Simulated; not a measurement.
Sr3Ti3Rh8O9 (interface cell, 23 atoms in the cell), run with an electronic-structure code.

```
crystal:
  lattice:
    - [3.9364226082, 0.0, 0.0]
    - [0.0, 3.9364226082, 0.0]
    - [0.0, 0.0, 19.9088354907]
  atoms:
    - { symbol: Ti, position: [0.5, 0.5, 0.0145548172] }
    - { symbol: O, position: [0.0, 0.5, 0.0149965041] }
    - { symbol: O, position: [0.5, 0.0, 0.0149965041] }
    - { symbol: Sr, position: [0.0, 0.0, 0.1134514107] }
    - { symbol: O, position: [0.5, 0.5, 0.1110489922] }
    - { symbol: Ti, position: [0.5, 0.5, 0.2131574779] }
    - { symbol: O, position: [0.0, 0.5, 0.2101670305] }
    - { symbol: O, position: [0.5, 0.0, 0.2101670305] }
    - { symbol: Sr, position: [0.0, 0.0, 0.3093862055] }
    - { symbol: O, position: [0.5, 0.5, 0.3090038767] }
    - { symbol: Ti, position: [0.5, 0.5, 0.4129454151] }
    - { symbol: O, position: [0.0, 0.5, 0.4081929911] }
    - { symbol: O, position: [0.5, 0.0, 0.4081929911] }
    - { symbol: Sr, position: [0.0, 0.0, 0.497964545] }
    - { symbol: O, position: [0.5, 0.5, 0.5088052662] }
    - { symbol: Rh, position: [0.5, 0.5, 0.6238137911] }
    - { symbol: Rh, position: [1.0, 1.0, 0.6397685212] }
    - { symbol: Rh, position: [0.0, 0.5, 0.7235009187] }
    - { symbol: Rh, position: [0.5, 1.0, 0.7235009187] }
    - { symbol: Rh, position: [-0.5, 0.5, 0.8169193592] }
    - { symbol: Rh, position: [0.0, 1.0, 0.8192823553] }
    - { symbol: Rh, position: [-1.0, 0.5, 0.9109770522] }
    - { symbol: Rh, position: [-0.5, 1.0, 0.9109770522] }
basis:
  ecutwfc: "120 eV"
kpoints:
  mp_grid: { grid: [9, 9, 2] }
hamiltonian:
  xc: pbe
scf:
  occupations: { method: gaussian, width: 0.1 }
  max_iter: 60
output:
  forces: true
  eigenvalues: true
  stress: true
```

Command:
```bash
dft run input.yaml --threads 4 --pin off --max-ram 8192MiB --backend cpu --events-out ev --progress --plain --runs-dir out
```

### What does the convergence history look like?

Converged, in 19 iterations. The residual falls unevenly and jumps up by a factor of two or more twice on the way down. From the first spectrum the program read the system as a metal and chose the LDOS preconditioner. The input holds a fault (a cutoff far too low). The SCF closed all the same, which doesn't make the results meaningful for the real system.

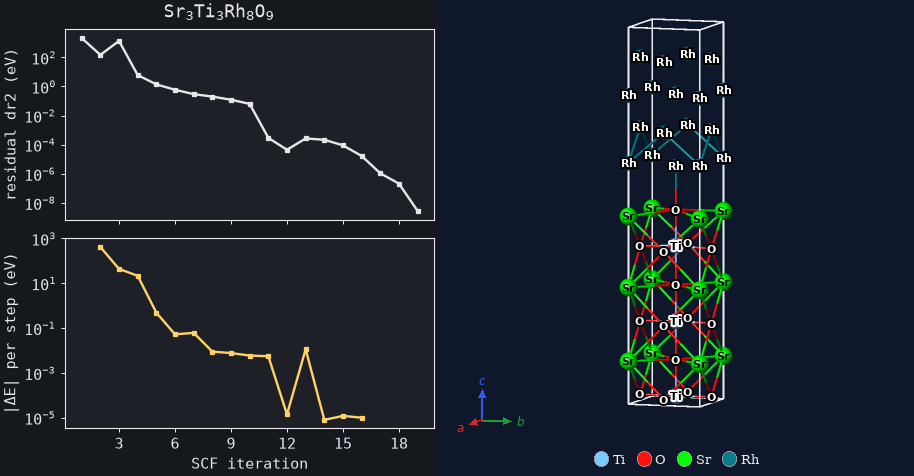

Beside the plot: the structure.

SCF iterations of a calculation: density residual dr2, step-to-step change of the Harris–Foulkes energy. Energy differences below 3 × 10⁻⁶ eV aren't drawn. The starting density is a sum of atomic densities corrected by a trained network.

The run behind this (23 atoms in its input) took 29 s on 4 threads of Arm Neoverse V1, with a peak memory of 0.64 GiB. The host was shared with other jobs. The program was a development build.
